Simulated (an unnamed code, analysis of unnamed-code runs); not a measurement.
# MgS (Fm-3m): S_i (8-fold void), q = −2, part 2 of 2

One charge state (−2) of a self-interstitial in MgS (Fm-3m), run in a cell of 54 host atoms with 1 S put in.

unnamed code; plane-wave PAW DFT, PBEsol; relaxation and single points of a defect supercell at fixed charge in a uniform background.

So far: The structure; Geometry, PBEsol.

### 3. Levels and charges at this geometry

Level of this step: plane-wave PAW DFT, PBEsol; single point of a charged defect supercell on the structure relaxed with PBEsol (unnamed code).

Defect states can disperse in a cell of this size, so the energy is taken again at a 2×2×2 shifted mesh, on the relaxed structure. This run also reports how far each state near the gap is spread.

The sampling is now a 2×2×2 shifted mesh.

qm2.point/input.yaml

```yaml
crystal:
  checkpoint: "../qm2.relax_smeared.run"
  host: checkpoint
total_charge: -2
basis:
  ecutwfc: 420
  xc_grid: 2
hamiltonian:
  xc: pbesol
kpoints:
  mp_grid: { grid: [2, 2, 2], shift: [0.5, 0.5, 0.5] }
scf:
  occupations: { method: fermi_dirac, width: 0.01 }
  max_iter: 80
output:
  forces: true
  eigenvalues: true
  charged_corrections:
    epsilon: 5.53
    static_epsilon: 14.81
    defect_position: [0.25, 0.25, 0.916667]
  eigenstates: { localisation: true }
  populations: true
  band_densities: [{ bands: [v1, v1] }, { bands: [c1, c1] }]
  write_density: true
  write_potential: true
  volumetric_format: npy
checkpoint:
  read: "../qm2.relax_smeared.run"
  write: "../qm2.point.run"
  compress: false
  write_wavefunctions: false
  write_every: 100000
```

Started as:

```console
$ dft run input.yaml --threads 4 --pin off --max-ram 7536MiB --backend cpu --events-out ev --progress --plain --runs-dir out
```

Numbers of over 12 decimals in the logs are rounded to 6 here.

Log:

```text
[...]
crystal.checkpoint: the structure is that of <dir>, a `relax` run, at its step 6: its result, under pbesol at a charge of -2 e; 55 atoms read, 0 with a starting moment; crystal.structure_sha256 for this input is
[...]
Crystal: 55 atoms, lattice volume = 939.229 Å³
Basis set: ecut = 420 eV, 18197 PW (Γ), exchange–correlation on 150×150×150 points (8 copies of the dense FFT grid, shifted against one another)
Bands: 275, of which v1, the nominal top of the filled ones, is band 220 counted from 1 (219 counted from 0)
Symmetry: 1 space group operations
[...]
k-points: 4 of 8 (time reversal used)
[...]
SCF iter   7: F=-76460.706000 eV  HF=-76460.706000 eV  |F-HF|=7.76e-9  |Δ(HF+E_count)|=   5.76e-8  Δρ=1.45e-6  dr2=1.95e-8  ethr=2.27e-11  ⟨swp⟩=16.2  Hψ=8661  notcnv=0
SCF 1 converged in 7 iterations: F = -76460.706000 eV  dr2 = 1.95e-8
[...]
SCF converged after 7 iterations
Free energy (F): -76460.706000 eV
[...]
Internal energy: -76460.706000 eV  (E = F + TS)
E sigma→0 (E₀):  -76460.706000 eV
Fermi energy:    9.113168 eV
[...]
--- Forces (eV/Å), atoms counted from 1 ---
  atom   1  Mg     0.02915151     0.02970238    -0.05270056
  atom   2  S     -0.10730979    -0.10405970     0.11803033
  [... 3 atoms left out ...]
  atom   6  S      0.11076899     0.10886020     0.10731072
  atom   7  Mg    -0.04574879     0.04806187     0.04673302
  atom   8  S      0.05391125    -0.00261399    -0.00315654
  [... 3 atoms left out ...]
  atom  12  S     -0.10524806     0.11923472    -0.10482979
  [... 6 atoms left out ...]
  atom  19  Mg     0.04774245    -0.04698887     0.04792856
  [... 4 atoms left out ...]
  atom  24  S      0.11669388    -0.10576384    -0.10451193
  atom  25  Mg    -0.04563570    -0.04488143    -0.04515063
  [... 3 atoms left out ...]
  atom  29  Mg     0.04636105     0.05063769    -0.04448957
  [... 25 atoms left out ...]
  atom  55  S     -0.02082297    -0.02180344    -0.02153999
  max |Σ_I F_I| component: 6.19e-7 eV/Å
--- Charged-cell corrections in eV (Makov–Payne, q = -2.000 e, ε = 5.530 of the electrons, 14.810 with the ions) ---
[...]
E_corr1          = +1.535934  (monopole, q²α_M/2εL)
  F Makov-Payne    = n/a  (the rows are of the electrons' constant alone; dft place-levels tells what screens the charge)
[...]
--- Band table (eV) ---
[...]
[... further k-points left out ...]
--- Löwdin populations: 55 sites ---
  site symbol       q [e]
     0     Mg      8.5709
     1      S      7.2850
  [... 3 atoms left out ...]
     5      S      7.2839
     6     Mg      8.5889
     7      S      7.2932
  [... 3 atoms left out ...]
    11      S      7.2850
  [... 6 atoms left out ...]
    18     Mg      8.5888
  [... 4 atoms left out ...]
    23      S      7.2849
    24     Mg      8.5903
  [... 3 atoms left out ...]
    28     Mg      8.5888
  [... 25 atoms left out ...]
    54      S      7.0294
  spilling = 0.010434 (of n_electrons = 440.000000)
--- Band densities, each state counted as filled ---
  window                                       electrons  max residual (eV)  cut levels
  bands: [v1, v1]                               2.000000             1.9e-9           0
  bands: [c1, c1]                               2.000000             1.6e-4           0
```

The job ended after 2.3 min (4 threads of Arm Neoverse N1, shared host; peak memory 4.5 GiB).

Under PBEsol at a 2×2×2 shifted mesh the largest force component on this structure is 0.12 eV/Å, so it isn't at rest in these settings.

From eigenstates.tsv, first k-point; energies on the run's zero. The participation number counts the atoms that a state is spread over, of 55; bands count from 0.

```csv
spin,band,energy (eV),occupation,participation,largest share on,share
both,214,6.721,2.00,19.3,S6,0.11
both,215,6.721,2.00,19.4,S6,0.11
both,216,6.737,2.00,10.7,S12,0.15
both,217,8.120,2.00,5.4,S6,0.33
both,218,8.191,2.00,6.8,S2,0.25
both,219,8.194,2.00,6.9,S24,0.26
both,220,10.138,0.00,32.0,Mg51,0.09
both,221,10.198,0.00,38.7,Mg53,0.05
both,222,10.199,0.00,38.7,Mg39,0.05
both,223,10.562,0.00,37.9,Mg5,0.06
both,224,10.647,0.00,41.0,Mg1,0.06
```

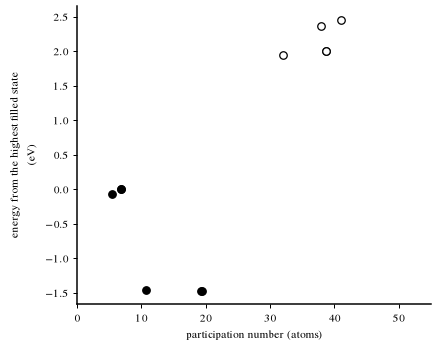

States next to the filling edge at the first k-point: energy against spread. Filled marks are occupied, open marks empty.

Under PBEsol at the first k-point of a 2×2×2 shifted mesh, the highest filled state is spread over 7 of 55 atoms, and the lowest empty one, 1.94 eV above it, is spread over 32 of 55 atoms.

Valence electrons by atom (Löwdin), nearest atoms first, with the excess over far atoms of the same element, which can also hold differences between inequivalent host sites (the log counts sites from 0):

```
atom  distance from the centre (Å)  electrons  excess
 S55                          0.01      7.029  -0.265
Mg25                          2.33      8.590   0.020
 Mg7                          2.33      8.589   0.018
Mg19                          2.34      8.589   0.018
Mg29                          2.34      8.589   0.018
  S2                          2.72      7.285  -0.009
 S12                          2.73      7.285  -0.009
 S24                          2.73      7.285  -0.009
```

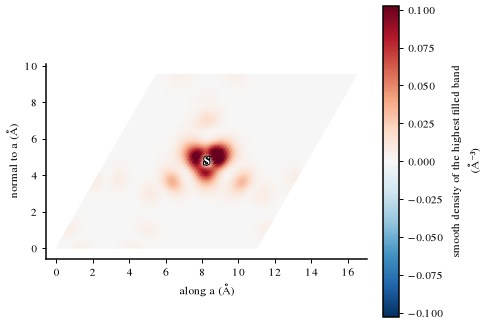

Smooth density of the highest filled band in the ac plane at fractional y = 0.250, through the centre, with atoms of S within 0.45 Å of it.

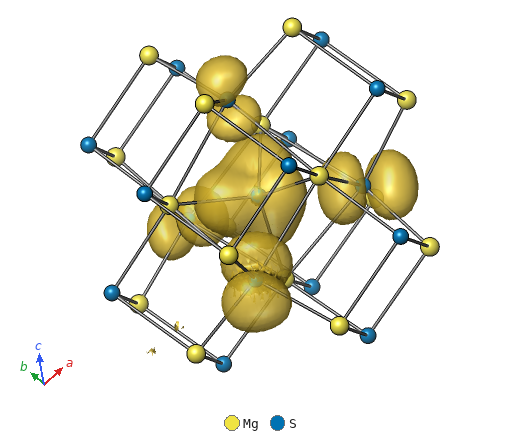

Surface of smooth density of the highest filled band = 0.024 Å⁻³, which holds about 50 % of the integral of its size. Atoms within 5.5 Å of the centre are drawn.

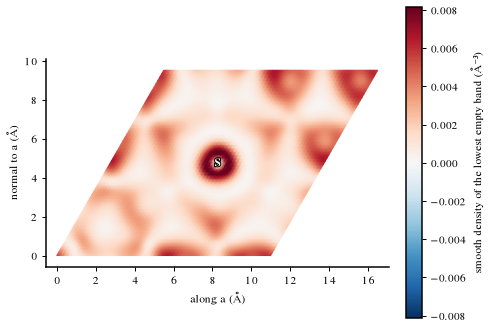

Smooth density of the lowest empty band in the ac plane at fractional y = 0.250, through the centre, with atoms of S within 0.45 Å of it.

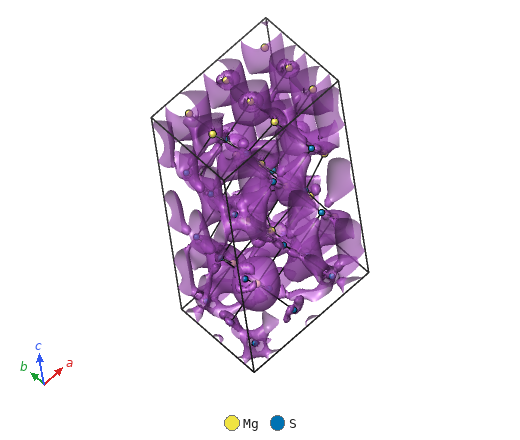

Surface of smooth density of the lowest empty band = 0.0033 Å⁻³, which holds about 50 % of the integral of its size. Bonds to atoms that aren't drawn are left out.

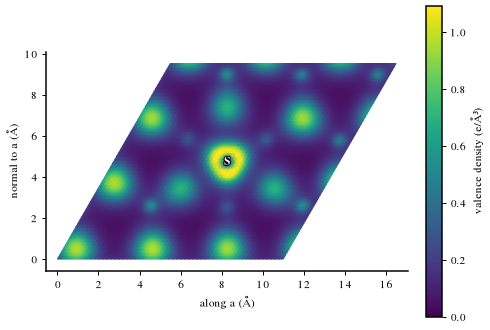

Valence density in the ac plane at fractional y = 0.250, through the centre, with atoms of S within 0.45 Å of it. It is the smooth field of the valence electrons, not physical close to the nuclei.

From the caveats of place-levels on the PBEsol run of this state at a 2×2×2 shifted mesh, each cut to its opening words:

- charge −2: it parts from the run that its charge is read beside by 2 carriers, of which the mean alone is read, by its potential at epsilon 5.53, taken for that of held [...]
- charge −2: its alignment with the host at atomic sites is doubtful: the mean over the far sites moves by +0.2482 eV from their farther parts to their nearer, more than [...]
- charge −2: its displacements don't fall off away from the defect: farther atoms stand 0.026 Å off the host's places

### 4. Results

- charge: −2
- total moment: none, the run has no spin polarisation
- energy gained in the first finished relaxation of this state as set up: 5.71 eV, from the start as set up
- largest displacement from the places given at the start: 0.49 Å
- neighbours of S55: Mg 2.34, Mg 2.34, Mg 2.34, Mg 2.34, S 2.73, S 2.73, S 2.73, S 2.73 Å
- highest filled state at the first k-point: spread over 7 of 55 atoms
- lowest empty state at the first k-point: 1.94 eV above it, spread over 32 of 55 atoms

In words: At charge −2 the cell relaxes by 5.71 eV from its start (a figure that depends in part on that start) in its first finished relaxation; after the last one (PBEsol) atoms stand up to 0.49 Å from the places given at the start; at the first k-point the highest filled state is spread over 7 of 55 atoms and the lowest empty one lies 1.94 eV above it. place-levels (PBEsol) holds charge −2 at 0 μB, and puts (−1/−2) at 3.19 eV above the valence top, with a gap of 2.73 eV. The energy fell by 5.713 eV from the randomly displaced start; against the sites as typed, S24 ends farthest off, by 0.49 Å, once the mean shift is taken out. Against a neutral run at the same places, place-levels reads the difference in charge as narrow (1.25 Å where it is widest against the cell, wide from 1.55 Å); the carrier so read can be that of either run. What this leaves open: PBEsol makes the gap too small and tends to spread out bound carriers; force components of up to 0.12 eV/Å remain in a run at the final settings.

[Logs are printed without paths, hosts, clocks, repeated set-up lines and the standing remarks that a program may print on its own settings, such as how far it seeks lower states.]

[Hosts, paths, dates, database ids (printed as entryN), source tags and the programs' standing remarks are cut or masked in the printed files.]

[A defect's name tells the site on which it was built; relaxed atoms can leave that site.]

[For some hosts the program warned that the k-mesh of the response run may be too coarse for force constants and the static dielectric constant; such warnings are not shown here.]
